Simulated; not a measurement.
**Ga₂As₂S: geometry relaxation (part 1 of 2)**

System: Ga₂As₂S (slab, 5 atoms in the cell).
Method: DFT PBE, scalar-relativistic, plane waves, PAW, PAW set soft_1, spin-polarised.

The structure derives from an entry of the Crystallography Open Database. The input holds or restrains some coordinates. Forces given for the steps count only the free coordinates. Figures and captions count atoms from 1; the log counts them from 0 in places.

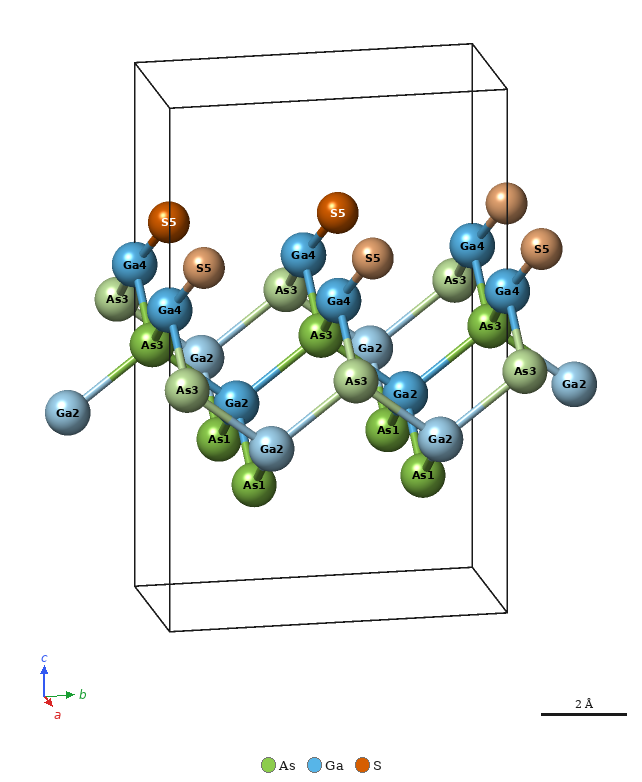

Figure 1. The starting structure (ball-and-stick view of the 1 × 2 repeat of the cell, with the vacuum cut short, seen slightly off an axis; neighbours outside the cell are drawn fainter; atoms are numbered from 1 in the order of the input). An atom can appear more than once, as a periodic image. Near neighbours in the periodic cell (some may lie outside the picture): As has 2 Ga at 2.49 Å; Ga has 4 As at 2.49 to 2.55 Å; As has 4 Ga at 2.47 to 2.55 Å; Ga has 2 As at 2.47 Å and 1 S at 2.14 Å; S has 1 Ga at 2.14 Å.

Input file
```yaml
crystal:
  lattice:
    - [4.062960926, 0.0, 0.0]
    - [0.0, 4.062960926, 0.0]
    - [0.0, 0.0, 19.8904986572]
  atoms:
    - { symbol: As, position: [0.0, 0.5, 0.2011010417] }
    - { symbol: Ga, position: [0.5, 0.5, 0.2733201266] }
    - { symbol: As, position: [0.5, 0.0, 0.3511019681] }
    - { symbol: Ga, position: [0.0, 0.0, 0.4218345051] }
    - { symbol: S, position: [0.375, 0.125, 0.4932447748], spin: 2.0 }
basis:
  ecutwfc: 420
kpoints:
  mp_grid: { grid: [7, 7, 1] }
hamiltonian:
  xc: pbe
  pseudopotentials: { kind: paw, paw: { folder: soft_1 } }
scf:
  occupations: { method: gaussian, width: 0.05 }
output:
  forces: true
  eigenvalues: true
  populations: true
magnetization:
  spin_polarized: true
relax:
  adjacent_minimum: "off"
  f_tol: 0.025
  max_steps: 16
  constraints: [{ sites: [0, 1, 2, 3] }, { sites: [4], fix: xy }]
efield:
  axis: 3
  dipole_correction: true
  ramp_width: 0.04
```

Hardware: 2 threads of Arm Neoverse V1, 24 GiB of memory available, shared host.

Launched with:
```bash
dft run input.yaml --threads 2 --pin off --max-ram 6144MiB --backend cpu --events-out ev --progress --plain --runs-dir out
```

Output
```
Engine: dft, aarch64-unknown-linux-gnu
Pseudopotentials: kind: paw
Pseudopotential: As, paw, valence charge 15, recommended cutoff 420 eV (normal), [file]
Pseudopotential: Ga, paw, valence charge 13, recommended cutoff 420 eV (normal), [file]
Pseudopotential: S, paw, valence charge 6, recommended cutoff 420 eV (normal), [file]
Functional definition: PBE
  parameter kappa = 0.804
  parameter beta = 0.06672455060314922
  exchange = pbe_x(kappa = kappa, mu = beta*pi^2/3)
  correlation = pbe_c(beta = beta)
Crystal: 5 atoms, lattice volume = 328.345 Å³
Basis set: ecut = 420 eV, 6467 PW (Γ), exchange–correlation on 60×60×270 points (8 copies of the dense FFT grid, shifted against one another)
Bands: 39, of which v1, the nominal top of the filled ones, is band 31 counted from 1 (30 counted from 0)
Symmetry: 1 space group operations
k-points: 25 of 49 (time reversal used)
Non-local potential: As, projectors of the file, l = 0: 2, l = 1: 2, l = 2: 3, l = 3: 1
Non-local potential: Ga, projectors of the file, l = 0: 2, l = 1: 2, l = 2: 3, l = 3: 1
Non-local potential: S, projectors of the file, l = 0: 2, l = 1: 2, l = 2: 1
PAW form: soft (Blöchl's): semilocal exchange-correlation on the pseudo side does not see the compensation charge
PAW one-centre angular grid: As, 590 points (default); XC on 64 Gauss nodes
PAW one-centre angular grid: Ga, 590 points (default); XC on 64 Gauss nodes
PAW one-centre angular grid: S, 110 points (default); XC on 64 Gauss nodes
Initial density: superposition of atomic densities (neutral atoms: chi_scale 0, normalization atom)
Starting moments: Σ|m| = 2 μB on 1 of 5 sites
Initial wavefunctions: pseudopotential atomic-orbital guess
Functional: x = pbe(κ = 0.804, μ = 0.2195149727645171), c = pbe(β = 0.06672455060314922)
SCF iter   1: F=—  HF=-18179.058542 eV  |F-HF|=—  |Δ(HF+E_count)|=         —  Δρ=1.87e-2 (↑1.24e-2 ↓1.87e-2)  dr2=2.15e0  dr2_m=4.12e-1  M=0.810 μB ∫|m|=0.982 μB  β_m=0.30  ethr=3.10e-3  p=-0.000 e·Å  D=-7.94e-7 V/Å  ΔV_dip=0.00 eV  dr2_dipole=2.46e-2  V_vac-E_F(+/−)=6.09/6.09 eV  ⟨swp⟩=8.0  Hψ=9234  notcnv=0  defer=5
efield: sawtooth ramp at fractional position 0.8272 (placed from the atoms, in the widest stretch of the axis that holds none; the zero of the levels goes with the place), width 0.0400; the density the first Hamiltonian is built on has a dipole p = -0.000 e·Å; the dipole correction subtracts the counter field D = -7.94e-7 V/Å, which shifts the + side's vacuum level by +0.00 eV against the − side's; the planar-averaged density in the ramp window peaks in size at 3.1e-6 e/Å³
preconditioner: auto → LDOS  [metal: Δε(μ)=0.069 eV  Ē_g=13.047 eV  σ=0.050 eV  W_gap=0.49  n_scr=48 (ndim 8)  ℏωp=13.3 eV  f_vac=0.561  D(μ)=0.83/eV (n_scr^D=4)]
spin=Collinear: LDOS preconditioning applied to the charge; magnetization (m = ρ↑ − ρ↓) channel mixes plain (no charge-response kernel on spin).
SCF iter   2: F=—  HF=-18178.924982 eV  |F-HF|=—  |Δ(HF+E_count)|=   1.34e-1  Δρ=1.27e-2 (↑8.99e-3 ↓1.27e-2)  dr2=8.47e-1  dr2_m=2.21e-1  M=0.801 μB ∫|m|=0.947 μB  β_m=0.30  ethr=3.10e-3  p=0.009 e·Å  D=4.70e-3 V/Å  ΔV_dip=-0.09 eV  dr2_dipole=8.54e-2  V_vac-E_F(+/−)=5.91/6.00 eV  ⟨swp⟩=2.7  Hψ=2698  notcnv=0  defer=146  κ⁻¹=1.0e0(r=1)
SCF iter   3: F=—  HF=-18178.926583 eV  |F-HF|=—  |Δ(HF+E_count)|=   1.60e-3  Δρ=7.42e-3 (↑6.56e-3 ↓7.42e-3)  dr2=1.83e-1  dr2_m=1.17e-1  M=0.788 μB ∫|m|=0.918 μB  β_m=0.30  ethr=1.37e-3  p=0.004 e·Å  D=2.36e-3 V/Å  ΔV_dip=-0.05 eV  dr2_dipole=5.19e-2  V_vac-E_F(+/−)=5.74/5.79 eV  ⟨swp⟩=2.9  Hψ=2530  notcnv=0  defer=146  κ⁻¹=9.5e-2(r=2)
SCF iter   4: F=—  HF=-18178.984629 eV  |F-HF|=—  |Δ(HF+E_count)|=   5.80e-2  Δρ=4.84e-3 (↑4.61e-3 ↓4.84e-3)  dr2=1.74e-2  dr2_m=6.39e-2  M=0.774 μB ∫|m|=0.890 μB  β_m=0.30  ethr=2.95e-4  p=-0.013 e·Å  D=-7.07e-3 V/Å  ΔV_dip=0.14 eV  dr2_dipole=4.90e-3  V_vac-E_F(+/−)=5.71/5.57 eV  ⟨swp⟩=2.4  Hψ=2413  notcnv=0  defer=146  κ⁻¹=4.2e-3(r=3)
SCF iter   5: F=—  HF=-18179.021325 eV  |F-HF|=—  |Δ(HF+E_count)|=   3.67e-2  Δρ=3.52e-3 (↑3.52e-3 ↓3.49e-3)  dr2=2.33e-3  dr2_m=3.66e-2  M=0.763 μB ∫|m|=0.865 μB  β_m=0.30  ethr=2.81e-5  p=-0.021 e·Å  D=-1.15e-2 V/Å  ΔV_dip=0.23 eV  dr2_dipole=2.11e-4  V_vac-E_F(+/−)=5.70/5.47 eV  ⟨swp⟩=2.0  Hψ=2452  notcnv=0  defer=146  κ⁻¹=3.3e-4(r=4)
SCF iter   6: F=—  HF=-18179.041403 eV  |F-HF|=—  |Δ(HF+E_count)|=   2.01e-2  Δρ=2.83e-3 (↑2.55e-3 ↓2.83e-3)  dr2=2.30e-3  dr2_m=2.17e-2  M=0.755 μB ∫|m|=0.844 μB  β_m=0.30  ethr=3.76e-6  p=-0.024 e·Å  D=-1.30e-2 V/Å  ΔV_dip=0.26 eV  dr2_dipole=5.75e-4  V_vac-E_F(+/−)=5.72/5.47 eV  ⟨swp⟩=2.2  Hψ=2933  notcnv=0  defer=146  κ⁻¹=6.2e-5(r=5)
SCF iter   7: F=—  HF=-18179.052799 eV  |F-HF|=—  |Δ(HF+E_count)|=   1.14e-2  Δρ=2.15e-3 (↑2.00e-3 ↓2.15e-3)  dr2=9.82e-4  dr2_m=1.29e-2  M=0.748 μB ∫|m|=0.827 μB  β_m=1.20  ethr=3.71e-6  p=-0.025 e·Å  D=-1.35e-2 V/Å  ΔV_dip=0.27 eV  dr2_dipole=2.98e-4  V_vac-E_F(+/−)=5.73/5.46 eV  ⟨swp⟩=2.0  Hψ=2887  notcnv=0  defer=146
Mixer restart at iter 7: flushing history
spin-set hold released at iteration 7 (site moments contracting): the magnetisation degrees of freedom join the quasi-Newton model from the next iteration; the mixer history was flushed
SCF iter   8: F=—  HF=-18179.070986 eV  |F-HF|=—  |Δ(HF+E_count)|=   1.82e-2  Δρ=7.00e-4 (↑2.68e-4 ↓7.00e-4)  dr2=8.12e-3  dr2_m=5.80e-4  M=0.715 μB ∫|m|=0.761 μB  β_m=0.33  ethr=1.58e-6  p=-0.025 e·Å  D=-1.38e-2 V/Å  ΔV_dip=0.27 eV  dr2_dipole=3.46e-3  V_vac-E_F(+/−)=5.74/5.47 eV  ⟨swp⟩=3.0  Hψ=3485  notcnv=0  defer=146
density mixer auto → msr1: a metal under ldos (density of states about μ 0.66 of a free-electron gas's, 48 screened modes)
SCF iter   9: F=—  HF=-18179.070374 eV  |F-HF|=—  |Δ(HF+E_count)|=   6.11e-4  Δρ=6.21e-4 (↑3.16e-4 ↓6.21e-4)  dr2=4.19e-3  dr2_m=5.75e-4  M=0.716 μB ∫|m|=0.761 μB  β_m=0.67  ethr=1.58e-6  p=-0.026 e·Å  D=-1.46e-2 V/Å  ΔV_dip=0.29 eV  dr2_dipole=1.70e-3  V_vac-E_F(+/−)=5.75/5.46 eV  ⟨swp⟩=1.6  Hψ=2010  notcnv=0  defer=144
SCF iter  10: F=—  HF=-18179.070707 eV  |F-HF|=—  |Δ(HF+E_count)|=   3.33e-4  Δρ=1.61e-4 (↑8.77e-5 ↓1.61e-4)  dr2=3.74e-4  dr2_m=2.88e-5  M=0.701 μB ∫|m|=0.736 μB  β_m=0.71  ethr=1.58e-6  p=-0.031 e·Å  D=-1.70e-2 V/Å  ΔV_dip=0.34 eV  dr2_dipole=1.17e-4  V_vac-E_F(+/−)=5.79/5.45 eV  ⟨swp⟩=2.0  Hψ=2389  notcnv=0  defer=144
SCF iter  11: F=—  HF=-18179.070744 eV  |F-HF|=—  |Δ(HF+E_count)|=   3.62e-5  Δρ=7.93e-5 (↑5.67e-5 ↓7.93e-5)  dr2=5.89e-5  dr2_m=9.02e-6  M=0.694 μB ∫|m|=0.728 μB  β_m=0.74  ethr=6.03e-7  p=-0.032 e·Å  D=-1.76e-2 V/Å  ΔV_dip=0.35 eV  dr2_dipole=1.48e-5  V_vac-E_F(+/−)=5.80/5.44 eV  ⟨swp⟩=2.2  Hψ=2846  notcnv=0  defer=144
SCF iter  12: F=—  HF=-18179.070763 eV  |F-HF|=—  |Δ(HF+E_count)|=   1.99e-5  Δρ=3.31e-5 (↑3.17e-5 ↓3.31e-5)  dr2=3.55e-6  dr2_m=2.11e-6  M=0.687 μB ∫|m|=0.720 μB  β_m=0.70  ethr=2.52e-8  p=-0.033 e·Å  D=-1.80e-2 V/Å  ΔV_dip=0.36 eV  dr2_dipole=5.31e-8  V_vac-E_F(+/−)=5.80/5.44 eV  ⟨swp⟩=12.9  Hψ=10206  notcnv=0
SCF iter  13: F=—  HF=-18179.070766 eV  |F-HF|=—  |Δ(HF+E_count)|=   2.96e-6  Δρ=1.93e-5 (↑1.93e-5 ↓1.81e-5)  dr2=5.48e-7  dr2_m=9.82e-7  M=0.684 μB ∫|m|=0.717 μB  β_m=0.85  ethr=5.72e-9  p=-0.033 e·Å  D=-1.81e-2 V/Å  ΔV_dip=0.36 eV  dr2_dipole=5.45e-8  V_vac-E_F(+/−)=5.80/5.44 eV  ⟨swp⟩=6.9  Hψ=7917  notcnv=0
SCF iter  14: F=—  HF=-18179.070769 eV  |F-HF|=—  |Δ(HF+E_count)|=   2.88e-6  Δρ=1.10e-5 (↑1.10e-5 ↓1.10e-5)  dr2=2.47e-7  dr2_m=3.30e-7  M=0.682 μB ∫|m|=0.715 μB  β_m=0.92  ethr=8.84e-10  p=-0.033 e·Å  D=-1.81e-2 V/Å  ΔV_dip=0.36 eV  dr2_dipole=7.40e-9  V_vac-E_F(+/−)=5.80/5.44 eV  ⟨swp⟩=6.0  Hψ=7133  notcnv=0
SCF iter  15: F=—  HF=-18179.070771 eV  |F-HF|=—  |Δ(HF+E_count)|=   1.57e-6  Δρ=3.75e-6 (↑3.70e-6 ↓3.75e-6)  dr2=8.30e-8  dr2_m=2.73e-8  M=0.680 μB ∫|m|=0.712 μB  β_m=0.85  ethr=3.99e-10  p=-0.033 e·Å  D=-1.82e-2 V/Å  ΔV_dip=0.36 eV  dr2_dipole=8.13e-11  V_vac-E_F(+/−)=5.80/5.44 eV  ⟨swp⟩=6.6  Hψ=7085  notcnv=0
SCF iter  16: F=-18179.070771 eV  HF=-18179.070771 eV  |F-HF|=2.30e-8  |Δ(HF+E_count)|=   9.69e-8  Δρ=2.01e-6 (↑1.59e-6 ↓2.01e-6)  dr2=2.30e-8  dr2_m=5.12e-9  M=0.679 μB ∫|m|=0.711 μB  ethr=1.34e-10  p=-0.033 e·Å  D=-1.82e-2 V/Å  ΔV_dip=0.36 eV  dr2_dipole=5.58e-9  V_vac-E_F(+/−)=5.80/5.44 eV  ⟨swp⟩=4.0  Hψ=5539  notcnv=0
SCF 1 converged in 16 iterations: F = -18179.070771 eV  dr2 = 2.30e-8
  greatest PAW one-centre occupation: 0.999 electrons in one spin orbital (limit 2), on the As atom at site 2 (counted from 0), in its partial waves of l = 2
relax step   1: F+E_penalty+E_count = -18179.07077093 eV  Δ(F+E_penalty+E_count) = +0.000e0 eV  max|allowed force component| = 4.120e-1 eV/Å  Δτ_max = 0.0000 Å  (16 SCF iters, dr2 threshold 1.56e-5 eV, accepted)
Initial density: handed on by an earlier stage of this run
Starting moments: Σ|m| = 2 μB on 1 of 5 sites; this step starts from the density that it was given
Initial wavefunctions: those handed on with the density
iter 1 solved again at ethr=2.17e-5 eV; its pass at ethr=3.10e-3 eV (dr2=1.35e-2 eV) is discarded
SCF iter   1: F=—  HF=-18179.078873 eV  |F-HF|=—  |Δ(HF+E_count)|=         —  Δρ=8.38e-4 (↑6.44e-4 ↓8.38e-4)  dr2=1.38e-2  dr2_m=1.19e-3  M=0.685 μB ∫|m|=0.721 μB  β_m=1.20  ethr=2.17e-5  p=-0.033 e·Å  D=-1.82e-2 V/Å  ΔV_dip=0.36 eV  dr2_dipole=6.34e-3  V_vac-E_F(+/−)=5.84/5.48 eV  ⟨swp⟩=2.0  Hψ=5576  notcnv=0  defer=144
efield: sawtooth ramp at fractional position 0.8272 (handed on by an earlier solve), width 0.0400; the density the first Hamiltonian is built on has a dipole p = -0.033 e·Å; the dipole correction subtracts the counter field D = -1.82e-2 V/Å, which shifts the + side's vacuum level by +0.36 eV against the − side's; the planar-averaged density in the ramp window peaks in size at 3.0e-6 e/Å³
preconditioner: auto → LDOS  [metal: Δε(μ)=0.027 eV  Ē_g=13.287 eV  σ=0.050 eV  W_gap=0.29  n_scr=48 (ndim 8)  ℏωp=13.3 eV  f_vac=0.570  D(μ)=2.54/eV (n_scr^D=6)]
spin=Collinear: LDOS preconditioning applied to the charge; magnetization (m = ρ↑ − ρ↓) channel mixes plain (no charge-response kernel on spin).
SCF iter   2: F=—  HF=-18179.080302 eV  |F-HF|=—  |Δ(HF+E_count)|=   1.43e-3  Δρ=2.64e-4 (↑2.31e-4 ↓2.64e-4)  dr2=5.80e-3  dr2_m=1.13e-5  M=0.685 μB ∫|m|=0.718 μB  β_m=0.34  ethr=2.17e-5  p=-0.035 e·Å  D=-1.94e-2 V/Å  ΔV_dip=0.39 eV  dr2_dipole=2.84e-3  V_vac-E_F(+/−)=5.86/5.48 eV  ⟨swp⟩=2.0  Hψ=1994  notcnv=0  defer=144
density mixer auto → msr1: a metal under ldos (density of states about μ 0.68 of a free-electron gas's, 48 screened modes)
SCF iter   3: F=—  HF=-18179.079431 eV  |F-HF|=—  |Δ(HF+E_count)|=   8.71e-4  Δρ=3.38e-4 (↑3.28e-4 ↓3.38e-4)  dr2=9.07e-4  dr2_m=3.03e-4  M=0.685 μB ∫|m|=0.719 μB  β_m=0.67  ethr=9.36e-6  p=-0.038 e·Å  D=-2.08e-2 V/Å  ΔV_dip=0.41 eV  dr2_dipole=4.62e-4  V_vac-E_F(+/−)=5.88/5.47 eV  ⟨swp⟩=1.9  Hψ=2040  notcnv=0  defer=144
SCF iter   4: F=—  HF=-18179.079971 eV  |F-HF|=—  |Δ(HF+E_count)|=   5.41e-4  Δρ=5.25e-5 (↑5.25e-5 ↓5.04e-5)  dr2=1.16e-5  dr2_m=7.02e-6  M=0.689 μB ∫|m|=0.723 μB  β_m=0.80  ethr=1.46e-6  p=-0.040 e·Å  D=-2.20e-2 V/Å  ΔV_dip=0.44 eV  dr2_dipole=3.42e-6  V_vac-E_F(+/−)=5.89/5.46 eV  ⟨swp⟩=2.0  Hψ=2353  notcnv=0  defer=144
iter 5 did not close the SCF: its close was put off for a magnetic moment that had not settled (scf_convergence_deferred on its scf_iter line)
SCF iter   5: F=-18179.079985 eV  HF=-18179.079991 eV  |F-HF|=5.93e-6  |Δ(HF+E_count)|=   1.98e-5  Δρ=3.91e-5 (↑2.76e-5 ↓3.91e-5)  dr2=8.46e-6  dr2_m=3.02e-6  M=0.692 μB ∫|m|=0.726 μB  β_m=0.89  ethr=1.71e-8  p=-0.040 e·Å  D=-2.21e-2 V/Å  ΔV_dip=0.44 eV  dr2_dipole=2.89e-6  V_vac-E_F(+/−)=5.90/5.46 eV  ⟨swp⟩=13.2  Hψ=9707  notcnv=0
iter 6 did not close the SCF: its close was put off for a magnetic moment that had not settled (scf_convergence_deferred on its scf_iter line)
SCF iter   6: F=-18179.079990 eV  HF=-18179.079998 eV  |F-HF|=8.30e-6  |Δ(HF+E_count)|=   6.93e-6  Δρ=2.99e-5 (↑1.86e-5 ↓2.99e-5)  dr2=8.40e-6  dr2_m=1.45e-6  M=0.695 μB ∫|m|=0.729 μB  β_m=0.88  ethr=1.36e-8  p=-0.040 e·Å  D=-2.21e-2 V/Å  ΔV_dip=0.44 eV  dr2_dipole=2.77e-6  V_vac-E_F(+/−)=5.90/5.46 eV  ⟨swp⟩=5.1  Hψ=7956  notcnv=0
iter 7 did not close the SCF: its close was put off for a magnetic moment that had not settled (scf_convergence_deferred on its scf_iter line)
SCF iter   7: F=-18179.079998 eV  HF=-18179.080001 eV  |F-HF|=3.19e-6  |Δ(HF+E_count)|=   3.28e-6  Δρ=1.51e-5 (↑9.96e-6 ↓1.51e-5)  dr2=2.75e-6  dr2_m=3.37e-7  M=0.697 μB ∫|m|=0.732 μB  β_m=0.90  ethr=1.35e-8  p=-0.040 e·Å  D=-2.20e-2 V/Å  ΔV_dip=0.44 eV  dr2_dipole=1.11e-6  V_vac-E_F(+/−)=5.89/5.46 eV  ⟨swp⟩=5.0  Hψ=8026  notcnv=0
iter 8 did not close the SCF: its close was put off for a magnetic moment that had not settled (scf_convergence_deferred on its scf_iter line)
SCF iter   8: F=-18179.080002 eV  HF=-18179.080003 eV  |F-HF|=1.01e-6  |Δ(HF+E_count)|=   1.04e-6  Δρ=7.08e-6 (↑6.42e-6 ↓7.08e-6)  dr2=6.92e-7  dr2_m=2.45e-8  M=0.699 μB ∫|m|=0.734 μB  β_m=0.74  ethr=4.43e-9  p=-0.040 e·Å  D=-2.19e-2 V/Å  ΔV_dip=0.44 eV  dr2_dipole=9.38e-8  V_vac-E_F(+/−)=5.89/5.46 eV  ⟨swp⟩=4.7  Hψ=7390  notcnv=0
SCF iter   9: F=-18179.080002 eV  HF=-18179.080002 eV  |F-HF|=6.35e-8  |Δ(HF+E_count)|=   1.58e-7  Δρ=2.18e-6 (↑2.10e-6 ↓2.18e-6)  dr2=7.70e-8  dr2_m=2.61e-9  M=0.699 μB ∫|m|=0.734 μB  ethr=1.12e-9  p=-0.040 e·Å  D=-2.19e-2 V/Å  ΔV_dip=0.44 eV  dr2_dipole=8.31e-9  V_vac-E_F(+/−)=5.89/5.46 eV  ⟨swp⟩=2.6  Hψ=5750  notcnv=0
SCF 2 converged in 9 iterations: F = -18179.080002 eV  dr2 = 7.70e-8
relax step   2: F+E_penalty+E_count = -18179.08000230 eV  Δ(F+E_penalty+E_count) = -9.231e-3 eV  max|allowed force component| = 4.730e-2 eV/Å  Δτ_max = 0.0407 Å  (9 SCF iters, dr2 threshold 1.06e-5 eV, accepted)
```

Cost: the PBE relaxation behind this (5 atoms in its input) took 2.9 min on 2 threads of Arm Neoverse V1. The machine was shared, so the time is rough. The program was a development build.
